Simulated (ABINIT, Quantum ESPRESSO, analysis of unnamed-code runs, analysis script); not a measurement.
**AlH3 (R-3c):V_H, transition levels from a 64-atom cell (Quantum ESPRESSO)**

Aim: transition levels and formation energies of V_H in AlH3 (R-3c), from a cell of 64 host atoms with 1 H taken out.

Calculated with Quantum ESPRESSO 7.5; Quantum ESPRESSO plane-wave DFT, PBEsol, GBRV 1.5 PBEsol potentials.

### 1. The structure

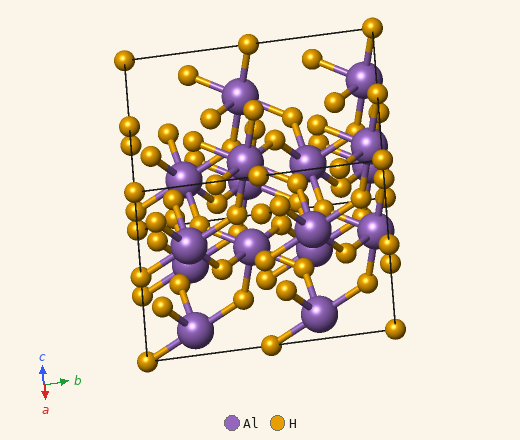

Start, viewed slightly off an axis; aluminium purple, hydrogen orange. Bonds to atoms that aren't drawn are left out. Some periodic images of atoms are drawn too.

The cell holds 63 atoms: 16 Al and 47 H. Cell: a = 9.315 Å, b = 9.315 Å, c = 9.315 Å, α = 55.6°, β = 55.6°, γ = 55.6°. It derives from AlH3 (space group R-3c). Nearest the centre at fractional (0.375, 0.549, 0.701): Al57 at 1.72 Å, Al25 at 1.72 Å, H30 at 2.42 Å, H23 at 2.42 Å, H13 at 2.42 Å, H28 at 2.42 Å, H55 at 2.46 Å, H31 at 2.46 Å.

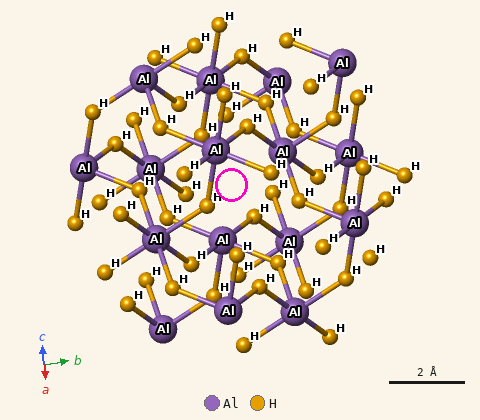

The atoms within 5 Å of the centre. A ring marks the centre wherever it is empty. Bonds to atoms that aren't drawn are left out.

As a file:

```
CELL_PARAMETERS angstrom
4.34408 2.50806 7.84861
-4.34408 2.50806 7.84861
0.00000 -5.01612 7.84861
ATOMIC_POSITIONS crystal
Al 0.25000 0.25000 0.25000
Al 0.00000 0.00000 0.00000
H 0.20133 0.37500 0.04867
H 0.37500 0.04867 0.20133
H 0.45133 0.29867 0.12500
H 0.12500 0.45133 0.29867
H 0.29867 0.12500 0.45133
H 0.04867 0.20133 0.37500
Al 0.25000 0.25000 0.75000
Al 0.00000 0.00000 0.50000
H 0.20133 0.37500 0.54867
H 0.37500 0.04867 0.70133
H 0.45133 0.29867 0.62500
H 0.12500 0.45133 0.79867
H 0.29867 0.12500 0.95133
H 0.04867 0.20133 0.87500
Al 0.25000 0.75000 0.25000
Al 0.00000 0.50000 0.00000
H 0.20133 0.87500 0.04867
H 0.37500 0.54867 0.20133
H 0.45133 0.79867 0.12500
H 0.12500 0.95133 0.29867
H 0.29867 0.62500 0.45133
H 0.04867 0.70133 0.37500
Al 0.25000 0.75000 0.75000
Al 0.00000 0.50000 0.50000
H 0.20133 0.87500 0.54867
H 0.45133 0.79867 0.62500
H 0.12500 0.95133 0.79867
H 0.29867 0.62500 0.95133
H 0.04867 0.70133 0.87500
Al 0.75000 0.25000 0.25000
Al 0.50000 0.00000 0.00000
H 0.70133 0.37500 0.04867
H 0.87500 0.04867 0.20133
H 0.95133 0.29867 0.12500
H 0.62500 0.45133 0.29867
H 0.79867 0.12500 0.45133
H 0.54867 0.20133 0.37500
Al 0.75000 0.25000 0.75000
Al 0.50000 0.00000 0.50000
H 0.70133 0.37500 0.54867
H 0.87500 0.04867 0.70133
H 0.95133 0.29867 0.62500
H 0.62500 0.45133 0.79867
H 0.79867 0.12500 0.95133
H 0.54867 0.20133 0.87500
Al 0.75000 0.75000 0.25000
Al 0.50000 0.50000 0.00000
H 0.70133 0.87500 0.04867
H 0.87500 0.54867 0.20133
H 0.95133 0.79867 0.12500
H 0.62500 0.95133 0.29867
H 0.79867 0.62500 0.45133
H 0.54867 0.70133 0.37500
Al 0.75000 0.75000 0.75000
Al 0.50000 0.50000 0.50000
H 0.70133 0.87500 0.54867
H 0.87500 0.54867 0.70133
H 0.95133 0.79867 0.62500
H 0.62500 0.95133 0.79867
H 0.79867 0.62500 0.95133
H 0.54867 0.70133 0.87500
```

Screening for the image-charge correction: ε∞ = (5.00, 5.00, 5.21) along x, y and z, ε0 = (11.75, 11.75, 14.61) along x, y and z, from a response run on this crystal (DFPT, PBEsol, ph.x of Quantum ESPRESSO) at that run's own cell.

The cell's shortest repeat is 8.7 Å.

### 2. Quantum ESPRESSO: the charge states

Each charge needs its own total energy at its own relaxed structure. The first state starts from small random displacements of the atoms near the defect, and the others from the structure of a charge already relaxed. A uniform background keeps charged cells neutral.

Method: Quantum ESPRESSO plane-wave DFT, PBEsol, GBRV 1.5 PBEsol potentials. One state in full; the table below says how the others differ.

pw.in

```
&CONTROL
  calculation = 'relax'
  prefix = 'pwscf'
  outdir = './tmp'
  pseudo_dir = './pseudo'
  tprnfor = .true.
  disk_io = 'low'
  nstep = 70
  forc_conv_thr = 0.00078
  etot_conv_thr = 0.0001
/
&SYSTEM
  ibrav = 0
  nat = 63
  ntyp = 2
  ecutwfc = 40
  ecutrho = 324
  nbnd = 52
  occupations = 'fixed'
  tot_charge = -1
  nosym = .true.
/
&ELECTRONS
  conv_thr = 6d-08
  electron_maxstep = 100
  mixing_beta = 0.5
/
&IONS
  ion_dynamics = 'bfgs'
/
ATOMIC_SPECIES
Al    26.9815 al_pbesol_v1.uspp.F.UPF
H      1.0080 h_pbesol_v1.4.uspp.F.UPF
CELL_PARAMETERS angstrom
   4.3440843242    2.5080583060    7.8486105122
  -4.3440843242    2.5080583060    7.8486105122
   0.0000000000   -5.0161164122    7.8486105112
ATOMIC_POSITIONS crystal
Al     0.2500000000    0.2500000000    0.2500000000
Al     0.0000000000    0.0000000000    0.0000000000
[... 10 atom lines left out ...]
H      0.4495473038    0.2947535082    0.6317938522
H      0.1301057926    0.4462630393    0.8011619514
[... 8 atom lines left out ...]
H      0.2962251783    0.6268429289    0.4467049936
[... 1 atom line left out ...]
Al     0.2517902265    0.7431541847    0.7519893138
[... 1 atom line left out ...]
H      0.1946442406    0.8763170309    0.5529490678
H      0.4548980598    0.7964713543    0.6196763800
[... 1 atom line left out ...]
H      0.2978479665    0.6201666947    0.9512854345
H      0.0444613025    0.7058849205    0.8782739470
[... 10 atom lines left out ...]
H      0.6973838346    0.3786312522    0.5448130526
[... 2 atom lines left out ...]
H      0.6271723075    0.4447938335    0.7992618933
[... 9 atom lines left out ...]
H      0.5537444965    0.6985250310    0.3701206330
[... 1 atom line left out ...]
Al     0.5036955273    0.5027329869    0.4932910027
[... 5 atom lines left out ...]
H      0.5486721696    0.7013278304    0.8750000000
K_POINTS crystal
1
0.25 0.25 0.25 1.0
```

pp_potential.in

```
&INPUTPP
  prefix = 'pwscf'
  outdir = './tmp'
  filplot = 'potential.dat'
  plot_num = 11
/
&PLOT
  nfile = 1
  filepp(1) = 'potential.dat'
  iflag = 3
  output_format = 6
  fileout = 'potential.cube'
/
```

Run with:

```
$ OMP_NUM_THREADS=1 mpirun -n 4 pw.x -in pw.in > pw.out
$ OMP_NUM_THREADS=1 mpirun -n 4 pp.x -in pp_potential.in > pp_potential.out
```

The program printed:

```text
[shortened: banners, details of potentials and solvers, and blank lines are left out]
     bravais-lattice index     =            0
     lattice parameter (alat)  =      17.6021  a.u.
     unit-cell volume          =    3462.3941 (a.u.)^3
     number of atoms/cell      =           63
     number of atomic types    =            2
     number of electrons       =        96.00
     number of Kohn-Sham states=           52
     kinetic-energy cutoff     =      40.0000  Ry
     charge density cutoff     =     324.0000  Ry
     scf convergence threshold =      6.0E-08
     mixing beta               =       0.5000
     number of iterations used =            8  plain     mixing
     energy convergence thresh.=      1.0E-04
     force convergence thresh. =      7.8E-04
     Exchange-correlation= SLA  PW   PSX  PSC
                           (   1   4  10   8   0   0   0)
     nstep                     =           70
     crystal axes: (cart. coord. in units of alat)
               a(1) = (   0.466373   0.269260   0.842612 )
               a(2) = (  -0.466373   0.269260   0.842612 )
               a(3) = (   0.000000  -0.538521   0.842612 )
     PseudoPot. # 1 for Al read from file:
     al_pbesol_v1.uspp.F.UPF
     Pseudo is Ultrasoft + core correction, Zval =  3.0
[...]
PseudoPot. # 2 for H  read from file:
     h_pbesol_v1.4.uspp.F.UPF
     Pseudo is Ultrasoft, Zval =  1.0
     atomic species   valence    mass     pseudopotential
     Al                3.00    26.98150     Al( 1.00)
     H                 1.00     1.00800     H ( 1.00)
     No symmetry found
     site n.     atom                  positions (alat units)
[...]
k = 0.0000-0.0000 0.2967 ( 14823 PWs)   bands (ev):
    -7.4520  -6.3596  -5.3330  -5.3243  -5.2920  -5.1293  -5.0992  -4.9750
[...]
highest occupied, lowest unoccupied level (ev):     4.1553    4.5068
!    total energy              =    -160.15673182 Ry
     estimated scf accuracy    <       0.00000001 Ry
[...]
convergence has been achieved in  10 iterations
     Forces acting on atoms (cartesian axes, Ry/au):
     atom    1 type  1   force =     0.00017999    0.00330315   -0.00213277
[...]
Total force =     0.120674     Total SCF correction =     0.000079
[...]
number of scf cycles    =   1
     number of bfgs steps    =   0
     energy             new  =    -160.1567318176 Ry
     new trust radius        =       0.0597394253 bohr
[...]
ATOMIC_POSITIONS (crystal)
Al               0.2500791859        0.2500572605        0.2497197558
[...]
Self-consistent Calculation
[...]
k = 0.0000-0.0000 0.2967 ( 14823 PWs)   bands (ev):
    -7.4062  -6.3202  -5.2796  -5.2467  -5.2105  -5.0905  -5.0547  -4.9134
[...]
highest occupied, lowest unoccupied level (ev):     3.1557    4.4744
!    total energy              =    -160.21646831 Ry
[...]
convergence has been achieved in   6 iterations
     Forces acting on atoms (cartesian axes, Ry/au):
     atom    1 type  1   force =     0.00012262   -0.00001388    0.00008108
[...]
Total force =     0.003454     Total SCF correction =     0.000009
[...]
bfgs converged in  24 scf cycles and  23 bfgs steps
[...]
End of BFGS Geometry Optimization
     Final energy             =    -160.2164683082 Ry
[...]
ATOMIC_POSITIONS (crystal)
Al               0.2498083566        0.2500811578        0.2491719466
[...]
JOB DONE.
```

Elapsed: 3.2 min, on 4 MPI ranks of Arm Neoverse V2, shared host; peak memory 0.79 GiB.

The runs, on 4 MPI ranks of Arm Neoverse V2, shared host:

| charge | moment held (μB) | k-points | occupations | outcome | force calls | largest force component (eV/Å) | time |
| --- | --- | --- | --- | --- | --- | --- | --- |
| −1 | no spin | one point at (¼, ¼, ¼) | fixed | converged | 24 | 0.018 | 3.2 min |
| −1 | no spin | 2×2×2 shifted by half a step | fixed | converged | 1 | 0.090 | 28 s |
| +1 | no spin | one point at (¼, ¼, ¼) | fixed | converged | 31 | 0.018 | 4 min |
| +1 | no spin | 2×2×2 shifted by half a step | fixed | converged | 1 | 0.13 | 27 s |
| 0 | 1 | one point at (¼, ¼, ¼) | fixed | converged | 20 | 0.016 | 5.6 min |
| 0 | 1 | 2×2×2 shifted by half a step | fixed | converged | 1 | 0.081 | 72 s |

### 3. Corrections and levels

A charged cell interacts with its periodic copies and the background. The energy of a point charge, screened by the host's static dielectric constant, removes the leading part. The potential at far atoms (Gaussian weight of 0.7 Å), less the host's and less the model's, gives a shift, which enters times the charge.

The host is the defect-free supercell at the same k-points; band edges come from the unit cell, dense mesh. Chemical potentials: Al (fcc) and H (H2 molecule), in the same program.

Quantum ESPRESSO, by state, in eV:

| charge | moment (μB) | energy over the host, electrons at the valence top | point-charge term | shift at far sites | its spread | correction |
| --- | --- | --- | --- | --- | --- | --- |
| −1 | 0 | 19.043 | 0.206 | 0.067 | 0.091 | 0.139 |
| +1 | 0 | 14.419 | 0.206 | -0.058 | 0.134 | 0.148 |
| 0 | 1 | 16.948 | 0.000 | 0.004 | 0.027 | 0.000 |

Potentials at atomic sites for charge −1, some of the atoms:

| atom | distance from the model charge, at the starting site (Å) | potential less the host's (eV) | point-charge model (eV) |
| --- | --- | --- | --- |
| Al25 | 1.430 | 0.452 | 0.392 |
| H28 | 2.432 | 0.204 | 0.098 |
| H45 | 2.473 | 0.024 | 0.090 |
| H3 | 2.612 | -0.075 | 0.044 |
| H29 | 3.288 | 0.712 | -0.016 |
| H54 | 3.498 | 0.004 | -0.030 |
| Al48 | 3.897 | -0.002 | -0.054 |
| Al1 | 4.005 | -0.114 | -0.054 |
| H44 | 4.282 | -0.033 | -0.061 |
| H53 | 4.298 | 0.048 | -0.070 |
| H4 | 4.322 | -0.051 | -0.053 |
| H38 | 4.359 | 0.021 | -0.071 |
| H12 | 4.632 | 0.027 | -0.051 |
| H19 | 4.663 | -0.036 | -0.070 |
| Al2 | 4.747 | 0.036 | -0.081 |
| H8 | 4.949 | -0.051 | -0.070 |

Levels between the charges obtained, the lowest state of each, in eV from the valence top:

| level | corrected | uncorrected |
| --- | --- | --- |
| (+1/0) | 2.381 | 2.529 |
| (0/−1) | 2.234 | 2.095 |

Limit set by the element alone; other compounds of these elements are not counted. Chemical potentials from the elements' reference states: Al 0.00 eV, H -0.05 eV. Formation energy by charge state (Al-rich; gap 2.31 eV):

| charge | at valence top (eV) | at conduction bottom (eV) | correction included (eV) |
| --- | --- | --- | --- |
| +1 | -1.08 | 1.23 | 0.15 |
| 0 | 1.30 | 1.30 | 0.00 |
| −1 | 3.54 | 1.23 | 0.14 |

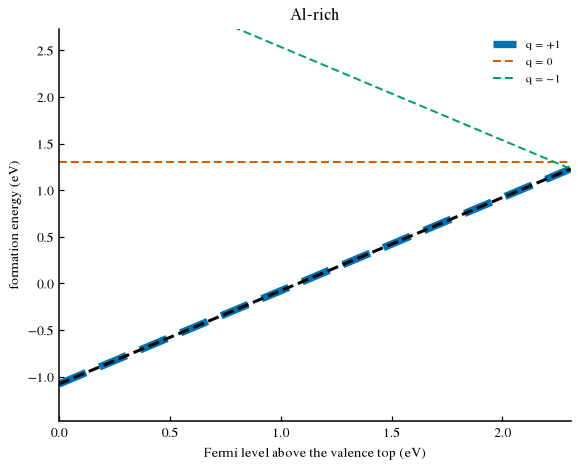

Formation energy against Fermi level; the thick line follows the lowest charge state.

Limit set by the element alone; other compounds of these elements are not counted. Chemical potentials from the elements' reference states: H 0.00 eV, Al -0.16 eV. Formation energies (H-rich), with the Fermi level at the valence top and at the conduction bottom (gap 2.31 eV):

| charge | at valence top (eV) | at conduction bottom (eV) | correction included (eV) |
| --- | --- | --- | --- |
| +1 | -1.02 | 1.28 | 0.15 |
| 0 | 1.36 | 1.36 | 0.00 |
| −1 | 3.59 | 1.28 | 0.14 |

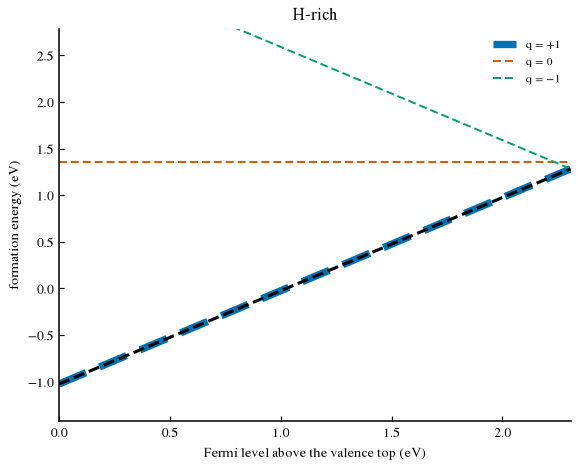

Formation energy against Fermi level; the thick line follows the lowest charge state.

### 4. Results

| Quantity | Value |
| --- | --- |
| gap of the host | 2.31 eV |
| formation energy at charge plus 1, Fermi level at the valence top, the exchanged atoms from their elements | -1.02 eV |

In words: With Quantum ESPRESSO, V_H has no stable level inside the gap between charges −1 and +1, with (+1/−1) at 2.31 (just past the conduction bottom) eV from the valence top, in a gap of 2.31 eV (charges −1 to +1 were run). The largest correction, 0.148 eV at charge +1, is 0.206 eV from the point charge and -0.058 eV from the shift. Of the steps between neighbouring charges, (+1/0) (2.38 eV) lies outside the gap. Where such a step puts a carrier into a host band, it costs more at these k-points than at the band edge (no band-filling term is applied), and its value means little; where the carrier stays bound, the too small gap or a large relaxation puts the step outside. The step into charge 0 lies higher than the step out of it, so by these energies that charge is never the lowest (negative-U order). (0/−1) stands at 2.23 eV corrected and at 2.09 eV with the shift of the neutral cell alone; the second value is within 0.25 eV of a band edge or past it. The correction assumes a bound carrier. (+1/−1) lies within 0.15 eV of a band edge, inside the error of the method. The potential shift scatters over the far sites; times the charge that is up to 0.13 eV, a measure of how far the corrections hold. At the relaxations' single k-point the defect-free supercell missed the unit cell's energy by 0.02 eV an atom, so the energies were taken again on a 2×2×2 mesh, where forces reach 0.13 eV/Å: the structures are not quite minima there. Under Al-rich conditions the lowest formation energy of the charges run is negative for Fermi levels from 0.00 to 1.08 eV. Under H-rich conditions the lowest formation energy of the charges run is negative for Fermi levels from 0.00 to 1.02 eV. The elemental reference is the H2 molecule, taken at 0 K, with no correction of the binding and no zero-point energy. Limits: periodic copies of the defect are only 8.7 Å apart; PBEsol makes the gap too small and tends to spread out bound carriers; force components of up to 0.13 eV/Å remain in a run at the final settings.

[Logs are printed without paths, hosts, clocks, repeated set-up lines and the standing remarks that a program may print on its own settings, such as how far it seeks lower states.]

[Hosts, paths, dates, database ids (printed as entryN), source tags and the programs' standing remarks are cut or masked in the printed files.]

[Where a table of states has a column of steps, it counts the stored structures, which are thinned; the runs took as many ionic steps or more.]

[For some hosts the program warned that the k-mesh of the response run may be too coarse for force constants and the static dielectric constant; such warnings are not shown here.]
